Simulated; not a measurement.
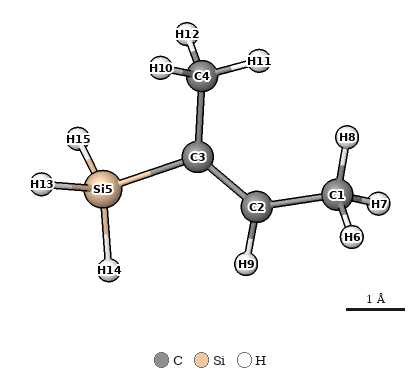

*The input geometry (ball-and-stick view, seen at a tilt; atoms are numbered from 1 in the order of the input).*

Bond lengths as drawn: C–C 1.34 to 1.50 Å, C–H 1.09 Å, C–Si 1.86 Å and H–Si 1.49 Å.

**Single-point calculation, with input and output: C₄H₁₀Si**

The run: single-point calculation of C₄H₁₀Si, multiplicity 5. Method and program: UKS B3LYP5/cc-pVTZ-DK.

Some settings of this run were made unusual or wrong on purpose. The geometry comes from this level: PBE0-D4/def2-TZVP.

Output:
```
Functional definition: B3LYP5
  name "B3LYP5"
  cite "Stephens, Devlin, Chabalowski & Frisch, J. Phys. Chem. 98, 11623 (1994) doi:10.1021/j100096a001"
  cite "Becke, Phys. Rev. A 38, 3098 (1988) doi:10.1103/PhysRevA.38.3098"
  cite "Lee, Yang & Parr, Phys. Rev. B 37, 785 (1988) doi:10.1103/PhysRevB.37.785"
  cite "Vosko, Wilk & Nusair, Can. J. Phys. 58, 1200 (1980) doi:10.1139/p80-159"
  parameter a0 = 0.2
  parameter ax = 0.72
  parameter ac = 0.81
  exchange = (1 - a0 - ax)*slater_x + ax*b88_x + a0*exact_x
  correlation = (1 - ac)*vwn5_c + ac*lyp_c
5379 factors; integrals over basis functions are off by at most 1.8e-8 eV
mean field evaluation 1: about -12170.5307 eV, gradient 6.2e1 eV
mean field evaluation 2: about -12004.4588 eV, gradient 1.6e2 eV
mean field evaluation 4: about -12182.9580 eV, gradient 3.3e1 eV
mean field evaluation 8: about -12192.3941 eV, gradient 1.4e0 eV
mean field evaluation 16: about -12192.5973 eV, gradient 4.6e-2 eV
mean field evaluation 32: about -12192.5974 eV, gradient 1.9e-5 eV
mean field evaluation 64: about -12192.4912 eV, gradient 1.5e0 eV
mean field -12192.59737703 eV, -448.0696891664 hartree, gradient 9.7e-8 eV, S^2 6.008770; 7 other end points of the search recorded, 0 dependent functions left out
reference -12192.59742864 eV, -448.0696910633 hartree; 26, 22 occupied and 268, 272 virtual orbitals, 5379 factors
Total energy: -12192.59742864 eV, -448.0696910633 hartree
Relativity: scalar
```

This output came from the following input.

Input:
```yaml
crystal:
  periodic: [false, false, false]
  atoms:
    - {symbol: C, position_ang: [-1.185660, -1.052141, 1.526079]}
    - {symbol: C, position_ang: [-0.847467, 0.079416, 0.615858]}
    - {symbol: C, position_ang: [0.177639, 0.174536, -0.239047]}
    - {symbol: C, position_ang: [1.218434, -0.885938, -0.448061]}
    - {symbol: Si, position_ang: [0.338960, 1.729835, -1.253202]}
    - {symbol: H, position_ang: [-1.201015, -0.712324, 2.566717]}
    - {symbol: H, position_ang: [-2.190566, -1.428374, 1.308893]}
    - {symbol: H, position_ang: [-0.489874, -1.887185, 1.454184]}
    - {symbol: H, position_ang: [-1.536497, 0.921182, 0.674340]}
    - {symbol: H, position_ang: [2.218197, -0.496370, -0.229669]}
    - {symbol: H, position_ang: [1.064266, -1.769799, 0.172200]}
    - {symbol: H, position_ang: [1.235994, -1.211768, -1.493282]}
    - {symbol: H, position_ang: [1.645437, 2.399581, -0.994475]}
    - {symbol: H, position_ang: [-0.765455, 2.668236, -0.920090]}
    - {symbol: H, position_ang: [0.295608, 1.420312, -2.710845]}
basis:
  gaussian: {orbitals: cc-pVTZ-DK}
magnetization: {spin_polarized: true, initial_magnetization: 4}
hamiltonian: {xc: {name: B3LYP5}}
accuracy: high
```

Command:
```bash
dft run in.yaml --threads 4 --pin off --events-out ev --progress --plain --max-ram 10444MiB
```

Outcome:

| quantity | value |
| --- | --- |
| outcome | converged |
| total energy | −12192.5974 eV |
| ⟨S²⟩ | 6.009 |
| SCF solution under orbital rotations | stable |
| hardware | 4 threads of Intel Xeon, 15 GiB of memory available, shared host |
| wall time | 30 s (CPU time 1.8 min) |
| peak memory | 3.1 GiB |

Diagnosis:

A setting was made wrong on purpose: spin. The program still converged, but the numbers can't be taken as results for the intended system.
